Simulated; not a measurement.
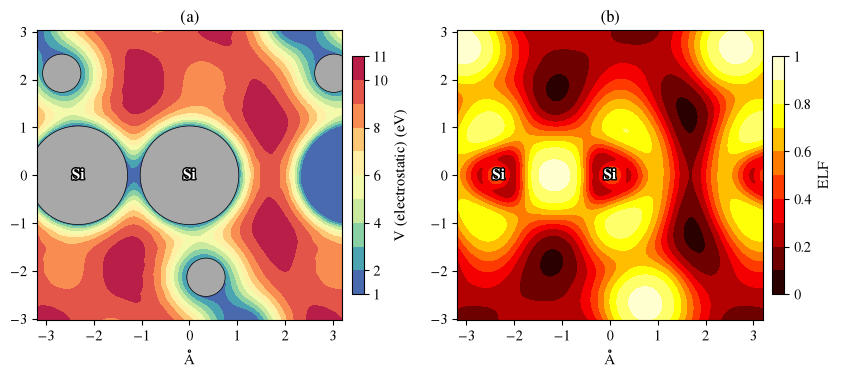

The picture shows: Si. (a) electrostatic potential energy of an electron; (b) ELF on the (001) plane of the conventional cell. Grey discs cover the atomic cores in the potential map.

Space group P1; not relaxed (largest force 1.0 eV/Å).

These are results of DFT LDA, scalar-relativistic, plane waves, PAW, not measurements.

Input file:

```
crystal:
  lattice:
    - [-3.2836945321, 3.2836945321, -3.2836945321]
    - [-3.2836945321, -3.2836945321, 3.2836945321]
    - [-1.3134778128, 5.2539112514, 7.880866877]
  atoms:
    - { symbol: Si, position: [0.8977581535, 0.5773014149, 0.8011418465] }
    - { symbol: Si, position: [0.3977581535, 0.2773014149, 0.3011418465] }
    - { symbol: Si, position: [0.25, 0.5749236931, 0.9489] }
    - { symbol: Si, position: [0.75, 0.2749236931, 0.4489] }
    - { symbol: Si, position: [0.6477581535, -0.1909051079, 0.8466581535] }
    - { symbol: Si, position: [0.1477581535, 0.5090948921, 0.3466581535] }
    - { symbol: Si, position: [0.7044836931, 0.22044, 0.6989] }
    - { symbol: Si, position: [0.2044836931, -0.07956, 0.1989] }
    - { symbol: Si, position: [0.6022418465, 0.5635785851, 0.0966581535] }
    - { symbol: Si, position: [0.1022418465, -0.1364214149, 0.5966581535] }
    - { symbol: Si, position: [0.25, 0.1659563069, 0.9489] }
    - { symbol: Si, position: [0.75, -0.1340436931, 0.4489] }
    - { symbol: Si, position: [0.8522418465, 0.3317851079, 0.0511418465] }
    - { symbol: Si, position: [0.3522418465, 0.6317851079, 0.5511418465] }
    - { symbol: Si, position: [0.2955163069, 0.22044, 0.6989] }
    - { symbol: Si, position: [0.7955163069, -0.07956, 0.1989] }
basis:
  ecutwfc: 420
kpoints:
  mp_grid: { grid: [7, 7, 4] }
hamiltonian:
  xc: lda
scf:
  occupations: { method: gaussian, width: 0.15 }
output:
  forces: true
  stress: true
  eigenvalues: true
  write_density: true
  write_potential: true
  elf: true
  volumetric_format: npy
```

Run with:

```sh
dft run input.yaml --threads 2 --pin off --max-ram 5120MiB --backend cpu --events-out ev --progress --plain --runs-dir out
```

Below, planes, directions and counts refer to the conventional cell (a = 5.69 Å, b = 5.69 Å, c = 9.56 Å, α = 85.45°, β = 76.24°, γ = 70.53°).

> What does the map show?

The section cuts through Si sites.
Atoms just off the plane (Si, 0.9 Å away) can leave unmarked features too.
Si–Si (2.33 Å): the ELF peaks at about 0.95 between the atoms.
Outside the cores the potential energy rises away from the atoms and is highest about 2.0 Å from the nearest atoms; its zero is arbitrary.

> Does the calculation make it a metal, or give it a gap?

It is metallic or semimetallic at this level of theory: no gap opens.

Time and hardware: the LDA single point behind this (16 atoms in its input) needed 72 s on 2 threads of Intel Xeon Platinum 8259CL (Skylake/Cascade Lake), with a peak memory of 1.2 GiB. The host was shared, and the program was a development build.
